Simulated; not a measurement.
# Charge state +1 of Cd_Mg in MgF2 (P4_2/mnm), part 2 of 2

One charge state (+1) of a substitutional impurity in MgF2 (P4_2/mnm), run in a cell of 72 host atoms with 1 Mg taken out and 1 Cd put in.

Plane-wave PAW DFT, PBEsol; relaxation and single points of a defect supercell at fixed charge in a uniform background.

So far: The starting structure; Relaxing the atoms, PBEsol.

### Step 2. Relaxing the atoms, PBEsol (continued)

Level of this step: plane-wave PAW DFT, PBEsol; relaxation of all atoms of a defect supercell at fixed charge in a uniform background; PAW set soft_1.

Relaxation path:

```
step  energy less that of the first step (eV)  largest force component (eV/Å)
   1                                   0.0000                          2.2120
   2                                  -1.0945                          0.8368
   3                                  -1.6032                          0.1713
   4                                  -1.6231                          0.0492
   5                                  -1.6244                          0.0134
```

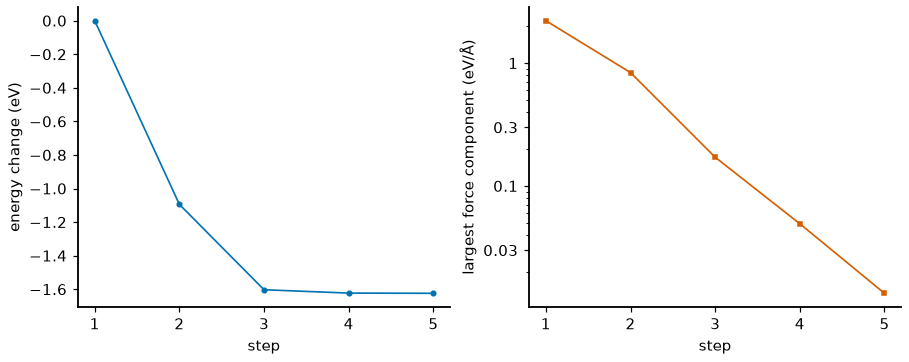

Energy and largest force along the relaxation.

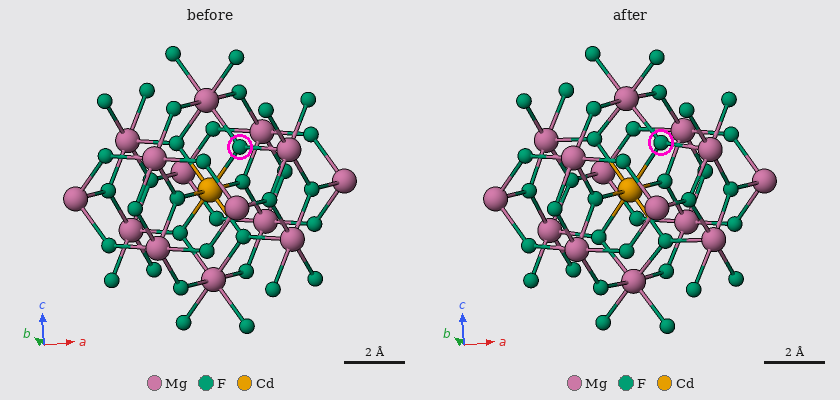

Before and after: the atoms that start within 5 Å of the centre. F54, which moves most, is ringed if it is among them.

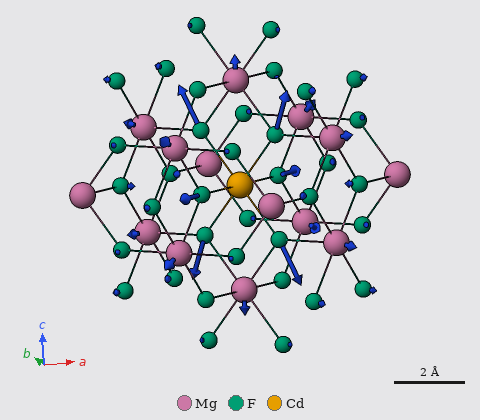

Displacements in the relaxation from the typed sites near the centre, exaggerated, the mean shift taken out; the longest in the cell stands for 0.17 Å.

The atoms that moved most (Å, from the sites as typed, ahead of the random displacement, the mean shift of all atoms taken out):

```
atom      dx      dy      dz  length
 F54   0.034  -0.063   0.154   0.169
 F28  -0.035   0.062  -0.152   0.168
 F48   0.061  -0.035  -0.152   0.168
 F34  -0.061   0.034   0.151   0.167
 F15  -0.088  -0.087  -0.002   0.124
 F71   0.089   0.086   0.002   0.124
 Mg7  -0.047  -0.046  -0.033   0.073
Mg13  -0.046  -0.046   0.033   0.073
```

The largest force component ends at 0.0134 eV/Å, within the tolerance of 0.02 eV/Å. The energy fell by 1.62 eV, counted from the randomly displaced start.

Neighbours of Cd68 at the end:

```
atom  distance (Å)
 F71         2.114
 F15         2.115
 F48         2.163
 F34         2.163
 F54         2.164
 F28         2.165
Mg56         3.123
Mg62         3.123
```

### Step 3. Single point

Defect states can disperse in a cell of this size, so the energy is taken again at a 2×2×2 shifted mesh, on the relaxed structure. This run also reports how far each state near the gap is spread, and the spin density at the nuclei.

The sampling is now a 2×2×2 shifted mesh.

Contents of qp1_M1.point/input.yaml:

```yaml
crystal:
  checkpoint: "../qp1_M1.relax_smeared.run"
  host: checkpoint
total_charge: 1
basis:
  ecutwfc: 420
  xc_grid: 2
hamiltonian:
  xc: pbesol
  pseudopotentials: { kind: paw, paw: { folder: soft_1 }, xc_functional: pbe }
kpoints:
  mp_grid: { grid: [2, 2, 2], shift: [0.5, 0.5, 0.5] }
magnetization:
  spin_polarized: true
  initial_magnetization: 1
  spin_locking: { lock_magnetization: hard }
scf:
  occupations: { method: fermi_dirac, width: 0.01 }
  max_iter: 80
output:
  forces: true
  eigenvalues: true
  charged_corrections:
    epsilon: [2.03, 2.03, 2.06]
    static_epsilon: [5.73, 5.73, 4.84]
    defect_position: [0.5, 0.5, 0.666667]
  eigenstates: { localisation: true }
  populations: true
  efg: {}
checkpoint:
  read: "../qp1_M1.relax_smeared.run"
  write: "../qp1_M1.point.run"
  compress: false
  write_wavefunctions: false
  write_every: 100000
```

The run is started by

```sh
dft run input.yaml --threads 4 --pin off --max-ram 7536MiB --backend cpu --events-out ev --progress --plain --runs-dir out
```

Numbers of over 12 decimals in the logs are rounded to 6 here.

The program printed:

```text
[...]
crystal.checkpoint: the structure is that of <dir>, a `relax` run, at its step 5: its result, under pbesol at a charge of 1 e; 72 atoms read, 0 with a starting moment; crystal.structure_sha256 for this input is
Cd: output.efg is read without spin–orbit coupling, which moves field gradients at and beside such atoms by some per cent and up to a factor of two; PAW files take it under magnetization.noncollinear and magnetization.spin_orbit
[...]
Crystal: 72 atoms, lattice volume = 791.292 Å³
Basis set: ecut = 420 eV, 15483 PW (Γ), exchange–correlation on 128×128×128 points (8 copies of the dense FFT grid, shifted against one another)
Bands: 365, of which v1, the nominal top of the filled ones, is band 293 counted from 1 (292 counted from 0)
Symmetry: 1 space group operations
[...]
k-points: 4 of 8 (time reversal used)
[...]
Stability of the state it starts from, as read at its close in the collinear treatment: not read negative (Ritz values of 1 − χ₀K, real part plus size of imaginary part, from 1.0 to 1.1, by its mixing steps under no symmetry); [...]
Starting moments: Σ|m| = 1 μB on 72 of 72 sites; this step starts from the density that it was given
[...]
iter 1 solved again at ethr=4.09e-6 eV; its pass at ethr=3.10e-3 eV (dr2=2.39e-2 eV) is discarded
SCF iter   1: F=—  HF=-90700.716576 eV  |F-HF|=—  |Δ(HF+E_count)|=         —  Δρ=1.84e-3 (↑1.11e-5 ↓1.84e-3)  dr2=2.27e-2  dr2_m=6.17e-3  M=1.000 μB ∫|m|=1.082 μB  β_m=0.30  ethr=4.09e-6  ⟨swp⟩=5.0  Hψ=18972  notcnv=0
[...]
spin=Collinear: Kerker preconditioning applied to the charge; magnetization (m = ρ↑ − ρ↓) channel mixes plain (no charge-response kernel on spin).
SCF iter   2: F=—  HF=-90700.715626 eV  |F-HF|=—  |Δ(HF+E_count)|=   9.51e-4  Δρ=1.43e-3 (↑2.24e-4 ↓1.43e-3)  dr2=1.65e-2  dr2_m=3.52e-3  M=1.000 μB ∫|m|=1.081 μB  β_m=0.27  ethr=3.88e-6  ⟨swp⟩=2.2  Hψ=4280  notcnv=0
[...]
SCF iter  18: F=-90700.716382 eV  HF=-90700.716382 eV  |F-HF|=3.41e-9  |Δ(HF+E_count)|=   4.74e-9  Δρ=5.35e-7 (↑2.89e-7 ↓5.35e-7)  dr2=8.17e-9  dr2_m=4.25e-10  M=1.000 μB ∫|m|=1.080 μB  ethr=7.34e-12  ⟨swp⟩=2.0  Hψ=5294  notcnv=0
SCF 1 converged in 18 iterations: F = -90700.716382 eV  dr2 = 8.17e-9
[...]
SCF converged after 18 iterations
[...]
Magnetization: 1.0000 μB (293.0000 up, 292.0000 down)
Absolute magnetization: 1.0800 μB (∫|ρ↑−ρ↓|, with the PAW one-centre terms)
[...]
Per-site moments (μB) at R_I (Å): [(-0.000149503, 0.820725), (-7.983259795086122e-5, 0.814777), (0.011941, 0.824170), [... 69 left out ...]
Free energy (F): -90700.716382 eV
[...]
Internal energy: -90700.704314 eV  (E = F + TS)
E sigma→0 (E₀):  -90700.710348 eV
Entropy (-TS):   -0.012069 eV (-0.168 meV/atom)
Fermi energy:    2.362806 (↑ 5.754038, ↓ 2.362806) eV
[...]
--- Forces (eV/Å), atoms counted from 1 ---
  atom   1  Mg     0.00332816     0.00574100    -0.01178624
  atom   2  Mg    -0.00218471    -0.00491175    -0.00300265
  [... 12 atoms left out ...]
  atom  15  F      0.00974254     0.00971612    -0.00194244
  [... 12 atoms left out ...]
  atom  28  F     -0.01279342    -0.02771942     0.00783176
  [... 4 atoms left out ...]
  atom  33  F     -0.00118391     0.00114762     0.00529267
  atom  34  F      0.02339576     0.02030992    -0.00362440
  [... 13 atoms left out ...]
  atom  48  F     -0.02346522    -0.01774620     0.00341158
  [... 5 atoms left out ...]
  atom  54  F      0.01922835     0.02417525    -0.00723032
  [... 1 atom left out ...]
  atom  56  Mg    -0.00922851    -0.00622639    -0.00624445
  [... 5 atoms left out ...]
  atom  62  Mg     0.00951285     0.00372512     0.00815691
  [... 5 atoms left out ...]
  atom  68  Cd    -0.00460954    -0.00067704    -0.00481566
  [... 2 atoms left out ...]
  atom  71  F     -0.01004152    -0.00730914    -0.00011710
  [... 1 atom left out ...]
  max |Σ_I F_I| component: 2.29e-6 eV/Å
--- PAW observables at the nuclei: V_zz in 10²¹ V/m², potentials from the cell's mean, atoms counted from 1 ---
  [... 28 lines on atoms farther from the defect left out ...]
  atom  15  F  V_zz =    +8.475237   η = 0.8172   by run symmetry: allowed
            electrostatic potential = -735.200135 V   contact ρ = 3115.773400 e/Å³   contact ρ_s (e/Å³): all electrons +0.058239, valence +0.175692
  [... 24 lines on atoms farther from the defect left out ...]
  atom  28  F  V_zz =    -7.431916   η = 0.8323   by run symmetry: allowed
[...]
atom  33  F  V_zz =    -4.391743   η = 0.3623   by run symmetry: allowed
[...]
atom  34  F  V_zz =    -7.492629   η = 0.8465   by run symmetry: allowed
[...]
atom  48  F  V_zz =    -7.497003   η = 0.8458   by run symmetry: allowed
[...]
atom  54  F  V_zz =    -7.434865   η = 0.8318   by run symmetry: allowed
[...]
atom  56  Mg V_zz =    -0.227543   η = 0.2296   by run symmetry: allowed
[...]
atom  62  Mg V_zz =    -0.226527   η = 0.2410   by run symmetry: allowed
[...]
atom  68  Cd V_zz =    +4.117522   η = 0.3180   by run symmetry: allowed
[...]
atom  71  F  V_zz =    +8.473010   η = 0.8175   by run symmetry: allowed
[...]
F Makov-Payne    = n/a  (the rows are of the electrons' constant alone; dft place-levels tells what screens the charge)
[...]
--- Band table (eV; the first three rows and the last of 8) ---
[...]
[... further k-points left out ...]
--- Löwdin populations: 72 sites ---
  site symbol       q [e]    m [muB]
     0     Mg      8.3419    -0.0003
     1     Mg      8.3412    -0.0003
  [... 12 atoms left out ...]
    14      F      7.7020     0.0647
  [... 12 atoms left out ...]
    27      F      7.7069     0.0594
  [... 4 atoms left out ...]
    32      F      7.7713     0.0049
    33      F      7.7054     0.0612
  [... 13 atoms left out ...]
    47      F      7.7054     0.0612
  [... 5 atoms left out ...]
    53      F      7.7068     0.0594
  [... 1 atom left out ...]
    55     Mg      8.3433    -0.0006
  [... 5 atoms left out ...]
    61     Mg      8.3433    -0.0006
  [... 5 atoms left out ...]
    67     Cd     18.3414     0.0959
  [... 2 atoms left out ...]
    70      F      7.7021     0.0646
  [... 1 atom left out ...]
  spilling = 0.004164 (of n_electrons = 585.000000)
```

Run time: 4.6 min. Hardware: 4 threads of Arm Neoverse V1, shared host; peak memory 5.5 GiB; 18 min of CPU time.

Reading the cycles: dr2 is the Hartree energy of the density residual (eV), the measure of convergence; HF is the Harris–Foulkes estimate of the energy, which meets the free energy F at convergence.

Under PBEsol at a 2×2×2 shifted mesh the largest force component on this structure is 0.03 eV/Å.

From eigenstates.tsv, first k-point; energies on the run's zero. The participation number counts the atoms that a state is spread over, of 72; bands count from 0.

```
spin  band  energy (eV)  occupation  participation  largest share on  share
down   286        2.080        1.00           30.0               F35   0.05
down   287        2.135        1.00           37.2               F10   0.04
down   288        2.138        1.00           23.6                F3   0.10
down   289        2.150        1.00           27.7               F39   0.06
down   290        2.297        1.00           23.2              Cd68   0.09
down   291        2.359        0.60            9.0              Cd68   0.20
down   292        2.388        0.08           27.4              Cd68   0.07
down   293        9.236        0.00           11.5              Cd68   0.24
down   294       10.435        0.00           50.9              Cd68   0.08
down   295       11.156        0.00           54.9               F51   0.03
down   296       11.245        0.00           57.8               F65   0.03
  up   287        2.092        1.00           42.0               F24   0.05
  up   288        2.098        1.00           33.3               F39   0.05
  up   289        2.100        1.00           26.2                F3   0.08
  up   290        2.190        1.00           17.7              Cd68   0.11
  up   291        2.202        1.00           11.8              Cd68   0.17
  up   292        2.318        1.00           44.5               F27   0.03
  up   293        9.196        0.00           10.9              Cd68   0.25
  up   294       10.417        0.00           52.1              Cd68   0.08
  up   295       11.148        0.00           54.9               F51   0.03
  up   296       11.238        0.00           57.7               F65   0.03
  up   297       11.775        0.00           47.3               F11   0.05
```

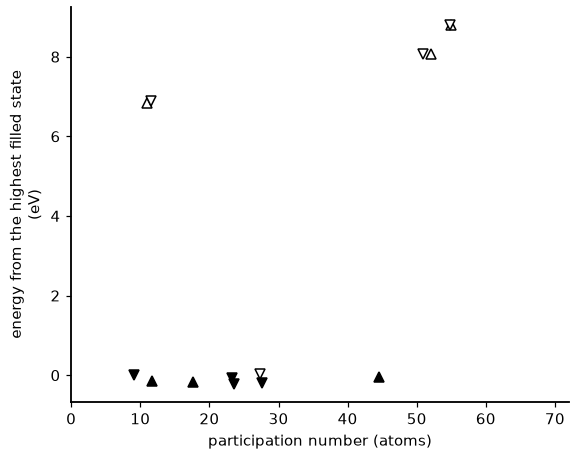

States next to the filling edge at the first k-point: energy against spread. Filled marks are occupied, open marks empty; triangles up and down are the spins.

Löwdin populations of the atoms near the centre, and their excess over far atoms of the same element, which can also hold differences between inequivalent host sites (the log counts sites from 0):

```
atom  distance from the centre (Å)  electrons  excess
Cd68                          0.01     18.341       -
 F71                          2.11      7.702  -0.061
 F15                          2.12      7.702  -0.061
 F34                          2.15      7.705  -0.058
 F54                          2.16      7.707  -0.057
 F28                          2.17      7.707  -0.057
 F48                          2.17      7.705  -0.058
Mg56                          3.11      8.343   0.002
```

The largest moments in the atoms' spheres: Cd68 0.11, F15 0.06, F71 0.06, F48 0.06, F34 0.06, F54 0.06 μB.

Isotropic hyperfine couplings from the contact spin densities (Fermi contact term with core polarisation, no dipolar part), the largest:

```
atom  isotope  distance from the centre (Å)  contact spin density (e/Å³)  A (MHz)
Cd68    111Cd                          0.01                        -1.11    156.4
 F71      19F                          2.11                       0.0582     36.3
 F15      19F                          2.12                       0.0582     36.3
 F34      19F                          2.15                       0.0281     17.5
 F48      19F                          2.17                       0.0280     17.5
 F28      19F                          2.17                       0.0266     16.6
 F54      19F                          2.16                       0.0265     16.5
 F17      19F                          4.60                      0.00988      6.2
 F69      19F                          4.59                      0.00986      6.2
 F23      19F                          4.68                      0.00642      4.0
```

From the caveats of place-levels on the PBEsol run of this state at a 2×2×2 shifted mesh, each cut to its opening words:

- charge +1 (1 μB): it parts from the run at its places by a charge that spreads by about 2.7 Å along one vector (1.6 Å or more is wide), by its potential at epsilon [2.03, 2.03, [...]
- charge +1 (1 μB): a band-filling correction moves a carrier to the host's band edge, which changes its energy by -0.284 eV
- charge +1 (1 μB): its alignment with the host at atomic sites is doubtful: the mean over the far sites moves by +0.0651 eV from their farther parts to their nearer, more than [...]

### Step 4. Results

```
charge                                                                 : +1
total moment                                                           : 1.00 μB, locked in the input
energy gained in the first finished relaxation of this state as set up : 1.62 eV, from the randomly displaced start
largest displacement from the ideal sites                              : 0.17 Å
neighbours of Cd68                                                     : F 2.11, F 2.11, F 2.16, F 2.16, F 2.16, F 2.16 Å
move of Cd68 off its site                                              : 0.00 Å
states at the filling edge                                             : filled in part
largest moment in an atom's sphere                                     : 0.11 μB on Cd68
```

**Reading.** At charge +1 the cell relaxes by 1.62 eV from its start (a figure that depends in part on that start) in its first finished relaxation; after the last one (PBEsol) atoms stand up to 0.17 Å from the ideal sites. place-levels (PBEsol) holds charge +1 at 1 μB, and puts (+1/0) at 0.00 eV (with band filling) above the valence top, with a gap of 6.89 eV. The energy fell by 1.624 eV from the randomly displaced start; against the sites as typed, F54 ends farthest off, by 0.17 Å, once the mean shift is taken out. Against a neutral run at the same places, place-levels reads the difference in charge as wide (2.73 Å where it is widest against the cell, wide from 1.59 Å); the carrier so read can be that of either run. Under PBEsol at a 2×2×2 shifted mesh, some levels at the filling edge are filled in part, under a smearing of 0.01 eV. Under PBEsol at a 2×2×2 shifted mesh, the place-levels run that reads this state adds a band-filling term of -0.28 eV, which it does where it finds carriers beyond a band edge of the host. Under PBEsol the spin or a carrier reads as spread out; as far as it is, those hyperfine couplings shrink as the cell grows and aren't those of a centre alone. Fixed occupations did not converge here, and a width of 0.01 eV did. Keep in mind: PBEsol makes the gap too small and tends to spread out bound carriers; spin–orbit coupling, which can matter with heavy atoms, is left out.

[Logs are printed without paths, hosts, clocks, repeated set-up lines and the standing remarks that a program may print on its own settings, such as how far it seeks lower states.]

[Hosts, paths, dates, database ids (printed as entryN), source tags and the programs' standing remarks are cut or masked in the printed files.]

[A defect's name tells the site on which it was built; relaxed atoms can leave that site.]

[For some hosts the program warned that the k-mesh of the response run may be too coarse for force constants and the static dielectric constant; such warnings are not shown here.]
